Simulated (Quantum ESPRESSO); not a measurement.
# Grüneisen parameters and expansion of ZnSe (F-43m), part 5 of 8

Aim: how the vibrations of ZnSe shift with volume, and the expansion that follows.

Quantum ESPRESSO 7.5; DFT PBE, scalar-relativistic, plane waves, GBRV ultrasoft pseudopotentials.

So far. Step 4 (Self-consistent run): On a basis chosen for the relaxed cell the pressure is -0.050 GPa, small enough for phonons. Step 5 (Born charges and dielectric tensor): The Born charges sum to zero within 0.046 e; the rest is removed before use. Acoustic frequencies in this log differ from zero by the error of the sum rule, which ph.x does not impose.

## 6. Forces on a displaced cell

System of this step: ZnSe. Symmetry: Cm, No. 8, monoclinic system. Conventional cell: a = 14.033 Å, b = 8.102 Å, c = 8.102 Å, α = 90.00°, β = 125.26°, γ = 90.00°. Nearest to Zn lie 4 Se at 2.48 to 2.50 Å. Nearest to Zn lie 4 Se at 2.46 to 2.48 Å. Zn has 4 Se at 2.48 Å nearest. Nearest to Zn lie 4 Se at 2.48 Å. Farther neighbours and most contacts between anions are not listed.

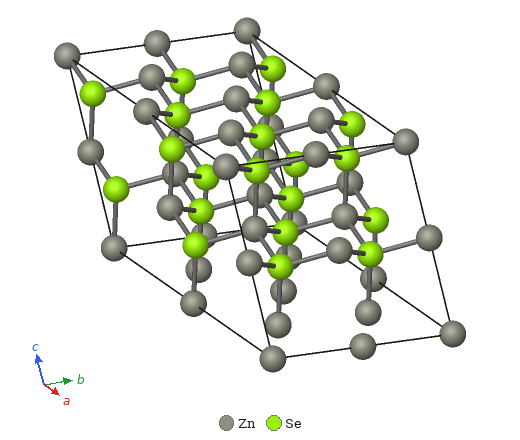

The cell of this step (zinc grey, selenium green). Bonds to atoms that aren't drawn are left out. Some periodic images of atoms are drawn too.

The input, disp-00002.in:

```
&control
   calculation = 'scf'
   prefix = 'x'
   outdir = './tmp'
   pseudo_dir = './pseudo'
   tprnfor = .true.
   disk_io = 'none'
/
&system
   ibrav = 0
   nat = 16
   ntyp = 2
   ecutwfc = 45.0
   ecutrho = 270.0
   occupations = 'fixed'
   nbnd = 106
/
&electrons
   conv_thr = 1.0d-11
   mixing_beta = 0.7
   electron_maxstep = 100
/
ATOMIC_SPECIES
 Zn     65.3800  Zn.upf
 Se     78.9710  Se.upf
CELL_PARAMETERS angstrom
     0.000000000    5.729075986    5.729075986
     5.729075986    0.000000000    5.729075986
     5.729075986    5.729075986    0.000000000
ATOMIC_POSITIONS crystal
 Zn     0.000000000   0.000000000   0.000000000
 Zn     0.500000000   0.000000000   0.000000000
 Zn     0.000000000   0.500000000   0.000000000
 Zn     0.500000000   0.500000000   0.000000000
 Zn     0.000000000   0.000000000   0.500000000
 Zn     0.500000000   0.000000000   0.500000000
 Zn     0.000000000   0.500000000   0.500000000
 Zn     0.500000000   0.500000000   0.500000000
 Se     0.127468485   0.125000000   0.125000000
 Se     0.625000000   0.125000000   0.125000000
 Se     0.125000000   0.625000000   0.125000000
 Se     0.625000000   0.625000000   0.125000000
 Se     0.125000000   0.125000000   0.625000000
 Se     0.625000000   0.125000000   0.625000000
 Se     0.125000000   0.625000000   0.625000000
 Se     0.625000000   0.625000000   0.625000000
K_POINTS automatic
 3 3 3 0 0 0
```

On the command line:

```bash
$ OMP_NUM_THREADS=1 mpirun -n 4 pw.x -nk 4 -in disp-00002.in > disp-00002.out
```

Log:

```text
[banner, memory and clock lines left out]
Program PWSCF v.7.5

     Message from routine setup:
     using ibrav=0 with symmetry is DISCOURAGED, use correct ibrav instead

     G-vector sticks info

     bravais-lattice index     =            0
     lattice parameter (alat)  =      15.3108  a.u.
     unit-cell volume          =    2537.9341 (a.u.)^3
     number of atoms/cell      =           16
     number of atomic types    =            2
     number of electrons       =       208.00
     number of Kohn-Sham states=          106
     kinetic-energy cutoff     =      45.0000  Ry
     charge density cutoff     =     270.0000  Ry
     scf convergence threshold =      1.0E-11
     mixing beta               =       0.7000
     number of iterations used =            8  plain     mixing
     Exchange-correlation= SLA  PW   PBE  PBE
                           (   1   4   3   4   0   0   0)

     celldm(1)=  15.310820  celldm(2)=   0.000000  celldm(3)=   0.000000
     celldm(4)=   0.000000  celldm(5)=   0.000000  celldm(6)=   0.000000

     crystal axes: (cart. coord. in units of alat)
               a(1) = (   0.000000   0.707107   0.707107 )
               a(2) = (   0.707107   0.000000   0.707107 )
               a(3) = (   0.707107   0.707107   0.000000 )

     reciprocal axes: (cart. coord. in units 2 pi/alat)
               b(1) = ( -0.707107  0.707107  0.707107 )
               b(2) = (  0.707107 -0.707107  0.707107 )
               b(3) = (  0.707107  0.707107 -0.707107 )

     PseudoPot. # 1 for Zn read from file:
     ./pseudo/Zn.upf
     Pseudo is Ultrasoft, Zval = 20.0
     Using radial grid of  943 points,  6 beta functions with:
                l(1) =   0
                l(2) =   0
                l(3) =   1
                l(4) =   1
                l(5) =   2
                l(6) =   2
     Q(r) pseudized with  8 coefficients,  rinner =    1.100   1.100   1.100
                                                       1.100   1.100

     PseudoPot. # 2 for Se read from file:
     ./pseudo/Se.upf
     Pseudo is Ultrasoft + core correction, Zval =  6.0
     Using radial grid of  877 points,  6 beta functions with:
                l(1) =   0
                l(2) =   0
                l(3) =   1
                l(4) =   1
                l(5) =   2
                l(6) =   2
     Q(r) pseudized with  8 coefficients,  rinner =    1.300   1.300   1.300
                                                       1.300   1.300

     atomic species   valence    mass     pseudopotential
     Zn               20.00    65.38000     Zn( 1.00)
     Se                6.00    78.97100     Se( 1.00)

      2 Sym. Ops. (no inversion) found

   Cartesian axes

     site n.     atom                  positions (alat units)
         1        Zn     tau(   1) = (   0.0000000   0.0000000   0.0000000  )
         2        Zn     tau(   2) = (   0.0000000   0.3535534   0.3535534  )
         3        Zn     tau(   3) = (   0.3535534   0.0000000   0.3535534  )
         4        Zn     tau(   4) = (   0.3535534   0.3535534   0.7071068  )
         5        Zn     tau(   5) = (   0.3535534   0.3535534   0.0000000  )
         6        Zn     tau(   6) = (   0.3535534   0.7071068   0.3535534  )
         7        Zn     tau(   7) = (   0.7071068   0.3535534   0.3535534  )
         8        Zn     tau(   8) = (   0.7071068   0.7071068   0.7071068  )
         9        Se     tau(   9) = (   0.1767767   0.1785222   0.1785222  )
        10        Se     tau(  10) = (   0.1767767   0.5303301   0.5303301  )
        11        Se     tau(  11) = (   0.5303301   0.1767767   0.5303301  )
        12        Se     tau(  12) = (   0.5303301   0.5303301   0.8838835  )
        13        Se     tau(  13) = (   0.5303301   0.5303301   0.1767767  )
        14        Se     tau(  14) = (   0.5303301   0.8838835   0.5303301  )
        15        Se     tau(  15) = (   0.8838835   0.5303301   0.5303301  )
        16        Se     tau(  16) = (   0.8838835   0.8838835   0.8838835  )

     number of k points=    10
                       cart. coord. in units 2pi/alat
        k(    1) = (   0.0000000   0.0000000   0.0000000), wk =   0.0740741
        k(    2) = (   0.2357023   0.2357023  -0.2357023), wk =   0.2962963
        k(    3) = (   0.4714045   0.0000000  -0.0000000), wk =   0.1481481
        k(    4) = (  -0.0000000  -0.4714045   0.4714045), wk =   0.1481481
        k(    5) = (  -0.2357023   0.2357023   0.2357023), wk =   0.1481481
        k(    6) = (   0.2357023   0.2357023   0.2357023), wk =   0.1481481
        k(    7) = (   0.0000000   0.4714045  -0.0000000), wk =   0.2962963
        k(    8) = (   0.0000000  -0.4714045  -0.4714045), wk =   0.1481481
        k(    9) = (  -0.4714045   0.0000000  -0.4714045), wk =   0.2962963
        k(   10) = (   0.4714045   0.0000000  -0.4714045), wk =   0.2962963

     Dense  grid:   190073 G-vectors     FFT dimensions: (  81,  81,  81)

     Smooth grid:   103619 G-vectors     FFT dimensions: (  72,  72,  72)

     Initial potential from superposition of free atoms

     starting charge     207.9983, renormalised to     208.0000
     Starting wfcs are  136 randomized atomic wfcs

     per-process dynamical memory:   230.5 Mb

     Self-consistent Calculation

     iteration #  1     ecut=    45.00 Ry     beta= 0.70
     Davidson diagonalization with overlap
     ethr =  1.00E-02,  avg # of iterations =  2.0

     Threshold (ethr) on eigenvalues was too large:
     Diagonalizing with lowered threshold

     Davidson diagonalization with overlap
     ethr =  2.92E-04,  avg # of iterations =  2.0

     total energy              =   -4041.82849366 Ry
     estimated scf accuracy    <       0.59836666 Ry

     iteration #  2     ecut=    45.00 Ry     beta= 0.70
     Davidson diagonalization with overlap
     ethr =  2.88E-04,  avg # of iterations =  3.0

     total energy              =   -4041.97074026 Ry
     estimated scf accuracy    <       0.46541372 Ry

     iteration #  3     ecut=    45.00 Ry     beta= 0.70
     Davidson diagonalization with overlap
     ethr =  2.24E-04,  avg # of iterations =  2.0

     total energy              =   -4042.07329544 Ry
     estimated scf accuracy    <       0.01372099 Ry

     iteration #  4     ecut=    45.00 Ry     beta= 0.70
     Davidson diagonalization with overlap
     ethr =  6.60E-06,  avg # of iterations =  3.7

     total energy              =   -4042.07597746 Ry
     estimated scf accuracy    <       0.00078169 Ry

     iteration #  5     ecut=    45.00 Ry     beta= 0.70
     Davidson diagonalization with overlap
     ethr =  3.76E-07,  avg # of iterations =  4.9

     total energy              =   -4042.07609074 Ry
     estimated scf accuracy    <       0.00006551 Ry

     iteration #  6     ecut=    45.00 Ry     beta= 0.70
     Davidson diagonalization with overlap
     ethr =  3.15E-08,  avg # of iterations =  6.1

     total energy              =   -4042.07612930 Ry
     estimated scf accuracy    <       0.00001038 Ry

     iteration #  7     ecut=    45.00 Ry     beta= 0.70
     Davidson diagonalization with overlap
     ethr =  4.99E-09,  avg # of iterations =  2.3

     total energy              =   -4042.07613113 Ry
     estimated scf accuracy    <       0.00000207 Ry

     iteration #  8     ecut=    45.00 Ry     beta= 0.70
     Davidson diagonalization with overlap
     ethr =  9.94E-10,  avg # of iterations =  3.0

     total energy              =   -4042.07613210 Ry
     estimated scf accuracy    <       0.00000146 Ry

     iteration #  9     ecut=    45.00 Ry     beta= 0.70
     Davidson diagonalization with overlap
     ethr =  7.04E-10,  avg # of iterations =  2.0

     total energy              =   -4042.07613217 Ry
     estimated scf accuracy    <       0.00000019 Ry

     iteration # 10     ecut=    45.00 Ry     beta= 0.70
     Davidson diagonalization with overlap
     ethr =  9.31E-11,  avg # of iterations =  4.2

     total energy              =   -4042.07613223 Ry
     estimated scf accuracy    <          8.8E-09 Ry

     iteration # 11     ecut=    45.00 Ry     beta= 0.70
     Davidson diagonalization with overlap
     ethr =  4.21E-12,  avg # of iterations =  6.3

     total energy              =   -4042.07613223 Ry
     estimated scf accuracy    <       0.00000002 Ry

     iteration # 12     ecut=    45.00 Ry     beta= 0.70
     Davidson diagonalization with overlap
     ethr =  4.21E-12,  avg # of iterations =  2.0

     total energy              =   -4042.07613223 Ry
     estimated scf accuracy    <          3.5E-09 Ry

     iteration # 13     ecut=    45.00 Ry     beta= 0.70
     Davidson diagonalization with overlap
     ethr =  1.66E-12,  avg # of iterations =  3.1

     total energy              =   -4042.07613223 Ry
     estimated scf accuracy    <          2.6E-11 Ry

     iteration # 14     ecut=    45.00 Ry     beta= 0.70
     Davidson diagonalization with overlap
     ethr =  1.00E-13,  avg # of iterations =  5.6

     total energy              =   -4042.07613223 Ry
     estimated scf accuracy    <          7.0E-11 Ry

     iteration # 15     ecut=    45.00 Ry     beta= 0.70
     Davidson diagonalization with overlap
     ethr =  1.00E-13,  avg # of iterations =  2.0

     End of self-consistent calculation

          k = 0.0000 0.0000 0.0000 ( 12939 PWs)   bands (ev):

  -119.2254-119.2217-119.2212-119.2212-119.2212-119.2211-119.2206-119.2173
   -73.3936 -73.3932 -73.3930 -73.3897 -73.3896 -73.3896 -73.3895 -73.3895
   -73.3891 -73.3891 -73.3891 -73.3891 -73.3891 -73.3891 -73.3890 -73.3890
   -73.3887 -73.3887 -73.3885 -73.3885 -73.3885 -73.3855 -73.3853 -73.3850
    -7.1273  -6.3912  -6.3902  -6.3901  -6.3892  -6.1404  -6.1404  -6.1404
    -0.5003  -0.4989  -0.4976  -0.4517  -0.4506  -0.4492  -0.4210  -0.4190
    -0.4179  -0.4176  -0.4168  -0.4166  -0.4153  -0.4136  -0.2692  -0.2664
    -0.2656  -0.2655  -0.2647  -0.2619  -0.1571  -0.1570  -0.1418  -0.1415
    -0.1404  -0.1401  -0.1398  -0.1395  -0.1385  -0.1382  -0.1129  -0.1120
    -0.1113  -0.0111  -0.0104  -0.0103  -0.0096   0.0099   0.0100   0.0100
     0.9021   0.9077   0.9078   0.9134   1.3114   1.3183   1.3252   3.8581
     3.8606   3.8608   3.8608   3.8610   3.8637   5.1039   5.1078   5.1122
     5.1123   5.1126   5.1127   5.1171   5.1211   5.9336   5.9364   5.9393
     7.0893   8.4136

          k = 0.2357 0.2357-0.2357 ( 12927 PWs)   bands (ev):

  -119.2254-119.2217-119.2212-119.2212-119.2212-119.2211-119.2206-119.2173
   -73.3936 -73.3932 -73.3930 -73.3897 -73.3896 -73.3896 -73.3895 -73.3895
   -73.3891 -73.3891 -73.3891 -73.3891 -73.3891 -73.3890 -73.3890 -73.3890
   -73.3887 -73.3886 -73.3885 -73.3885 -73.3884 -73.3855 -73.3853 -73.3850
    -6.9634  -6.5975  -6.3349  -6.3333  -6.3319  -6.2103  -6.2088  -6.2074
[...]
8.3685   8.5430

          k = 0.4714 0.0000-0.0000 ( 12939 PWs)   bands (ev):

  -119.2254-119.2217-119.2212-119.2212-119.2211-119.2211-119.2206-119.2173
[...]
9.0697   9.5905

          k =-0.0000-0.4714 0.4714 ( 12902 PWs)   bands (ev):

  -119.2254-119.2217-119.2212-119.2212-119.2211-119.2211-119.2206-119.2173
[...]
9.3855   9.6007

          k =-0.2357 0.2357 0.2357 ( 12927 PWs)   bands (ev):

  -119.2254-119.2217-119.2212-119.2212-119.2212-119.2211-119.2206-119.2173
[...]
8.3698   8.5463

          k = 0.2357 0.2357 0.2357 ( 12927 PWs)   bands (ev):

  -119.2254-119.2217-119.2212-119.2212-119.2211-119.2211-119.2206-119.2173
[...]
8.3671   8.5399

          k = 0.0000 0.4714-0.0000 ( 12939 PWs)   bands (ev):

  -119.2254-119.2217-119.2212-119.2212-119.2211-119.2211-119.2206-119.2173
[...]
9.0697   9.5978

          k = 0.0000-0.4714-0.4714 ( 12902 PWs)   bands (ev):

  -119.2254-119.2217-119.2212-119.2212-119.2211-119.2211-119.2206-119.2173
[...]
9.3855   9.6002

          k =-0.4714 0.0000-0.4714 ( 12902 PWs)   bands (ev):

  -119.2254-119.2217-119.2212-119.2212-119.2211-119.2211-119.2206-119.2173
[...]
9.3847   9.5978

          k = 0.4714 0.0000-0.4714 ( 12902 PWs)   bands (ev):

  -119.2254-119.2217-119.2212-119.2212-119.2211-119.2211-119.2206-119.2173
[...]
-0.4601  -0.4584  -0.4436  -0.4390  -0.4224  -0.4077  -0.4057  -0.4018
    -0.4013  -0.3986  -0.3905  -0.3894  -0.3786  -0.3755  -0.3708  -0.3684
    -0.3437  -0.3424  -0.3309  -0.2717  -0.2707  -0.1954  -0.1893  -0.1892
    -0.1703  -0.1674  -0.1662  -0.1616  -0.1601  -0.1493  -0.1426  -0.1412
    -0.1408  -0.1369  -0.1351  -0.0925  -0.0906   0.0574   0.0679   0.0683
     1.3506   1.3592   1.4161   1.8558   1.8643   2.5588   2.5639   2.9400
     3.0015   3.2291   3.2317   3.6024   3.6110   4.1559   4.1591   4.4832
     4.4892   4.4935   4.5642   4.7155   4.7205   4.8343   4.8426   5.5754
     9.3863   9.6027

     highest occupied, lowest unoccupied level (ev):     5.9393    7.0893

!    total energy              =   -4042.07613223 Ry
     estimated scf accuracy    <          3.6E-13 Ry

     The total energy is the sum of the following terms:
     one-electron contribution =   -3790.59344551 Ry
     hartree contribution      =    1943.27230237 Ry
     xc contribution           =    -575.40691009 Ry
     ewald contribution        =   -1619.34807901 Ry

     convergence has been achieved in  15 iterations

     Forces acting on atoms (cartesian axes, Ry/au):

     atom    1 type  1   force =     0.00114512    0.00125471    0.00125471
     atom    2 type  1   force =    -0.00127281    0.00135626    0.00135626
     atom    3 type  1   force =    -0.00000850    0.00010217    0.00009247
     atom    4 type  1   force =    -0.00000083   -0.00001887   -0.00002134
     atom    5 type  1   force =    -0.00000850    0.00009247    0.00010217
     atom    6 type  1   force =    -0.00000083   -0.00002134   -0.00001887
     atom    7 type  1   force =    -0.00002533    0.00000485    0.00000485
     atom    8 type  1   force =     0.00002463    0.00000478    0.00000478
     atom    9 type  2   force =     0.00014754   -0.00418982   -0.00418982
     atom   10 type  2   force =    -0.00000048    0.00070465    0.00070465
     atom   11 type  2   force =     0.00037311    0.00004226    0.00033153
     atom   12 type  2   force =    -0.00037309    0.00033127    0.00004389
     atom   13 type  2   force =     0.00037311    0.00033153    0.00004226
     atom   14 type  2   force =    -0.00037309    0.00004389    0.00033127
     atom   15 type  2   force =    -0.00000055   -0.00004171   -0.00004171
     atom   16 type  2   force =     0.00000049    0.00000289    0.00000289

     Total force =     0.006851     Total SCF correction =     0.000001
     Message from routine punch:
     Nothing written, as per user request (disk_io='none')
```

Run time: 7.9 min. Hardware: 4 MPI ranks of Arm Neoverse N1, shared host; 32 min of CPU time.

Numbers from this step:

```yaml
gap_on_the_k_mesh: 1.150 eV
```

Force by atom:

```csv
atom,x (eV/Å),y (eV/Å),z (eV/Å),size
Zn1,0.029,0.032,0.032,0.054
Zn2,-0.033,0.035,0.035,0.059
Zn3,0.000,0.003,0.002,0.004
Zn4,0.000,0.000,-0.001,0.001
Zn5,0.000,0.002,0.003,0.004
Zn6,0.000,-0.001,0.000,0.001
Zn7,-0.001,0.000,0.000,0.001
Zn8,0.001,0.000,0.000,0.001
Se9,0.004,-0.108,-0.108,0.152
Se10,0.000,0.018,0.018,0.026
Se11,0.010,0.001,0.009,0.013
Se12,-0.010,0.009,0.001,0.013
Se13,0.010,0.009,0.001,0.013
Se14,-0.010,0.001,0.009,0.013
Se15,0.000,-0.001,-0.001,0.002
Se16,0.000,0.000,0.000,0.000
```

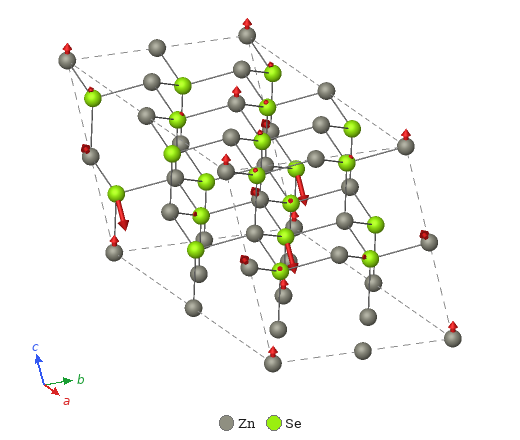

Force as arrows, the longest 0.152 eV/Å. Bonds to atoms that aren't drawn are left out. Some periodic images of atoms are drawn too.

## 7. Forces on a displaced cell

One atom (for the harmonic constants) or a pair of atoms (for the cubic ones) is moved by a few hundredths of an ångström; the forces on all atoms give a column of force constants. The threshold is tight because the forces are small.

disp-00001.in, as its differences from disp-00002.in of step 6:

```diff
@@ -30,3 +30,3 @@
 ATOMIC_POSITIONS crystal
- Zn     0.000000000   0.000000000   0.000000000
+ Zn     0.002468485   0.000000000   0.000000000
  Zn     0.500000000   0.000000000   0.000000000
@@ -38,3 +38,3 @@
  Zn     0.500000000   0.500000000   0.500000000
- Se     0.127468485   0.125000000   0.125000000
+ Se     0.125000000   0.125000000   0.125000000
  Se     0.625000000   0.125000000   0.125000000
```

On the command line:

```bash
$ OMP_NUM_THREADS=1 mpirun -n 4 pw.x -nk 4 -in disp-00001.in > disp-00001.out
```

Log:

```text
[banner, memory and clock lines left out]
Program PWSCF v.7.5

     Message from routine setup:
     using ibrav=0 with symmetry is DISCOURAGED, use correct ibrav instead

     G-vector sticks info

     bravais-lattice index     =            0
     lattice parameter (alat)  =      15.3108  a.u.
     unit-cell volume          =    2537.9341 (a.u.)^3
     number of atoms/cell      =           16
     number of atomic types    =            2
     number of electrons       =       208.00
[...]
atom    1 type  1   force =    -0.00014374   -0.00313512   -0.00313512
     atom    2 type  1   force =     0.00000529    0.00054568    0.00054568
     atom    3 type  1   force =     0.00028148   -0.00037541    0.00026458
[...]
atom   15 type  2   force =    -0.00002408    0.00000425    0.00000425
     atom   16 type  2   force =     0.00002448    0.00000541    0.00000541

     Total force =     0.005590     Total SCF correction =     0.000001
     Message from routine punch:
     Nothing written, as per user request (disk_io='none')
[key lines of the parts left out:]
!    total energy              =   -4042.07616045 Ry
convergence has been achieved in  15 iterations
```

Wall time 8 min (4 MPI ranks); 32 min of CPU time.

At this level the gap is 1.15 eV on the k-mesh of the self-consistent run, which can miss the band edges.

(Continued in part 6 of 8.)

[Logs are printed without paths, hosts, clocks, repeated set-up lines and the standing remarks that a program may print on its own settings, such as how far it seeks lower states.]

[Hosts, paths, dates, database ids (printed as entryN), source tags and the programs' standing remarks are cut or masked in the printed files.]

[A step with changed settings may run another functional than the one named; its input shows which.]

[Pressures of single members of a volume series are the stress at the run's cutoff; with an incomplete basis they can lie off −dE/dV of the same runs, and they are not shown converged.]
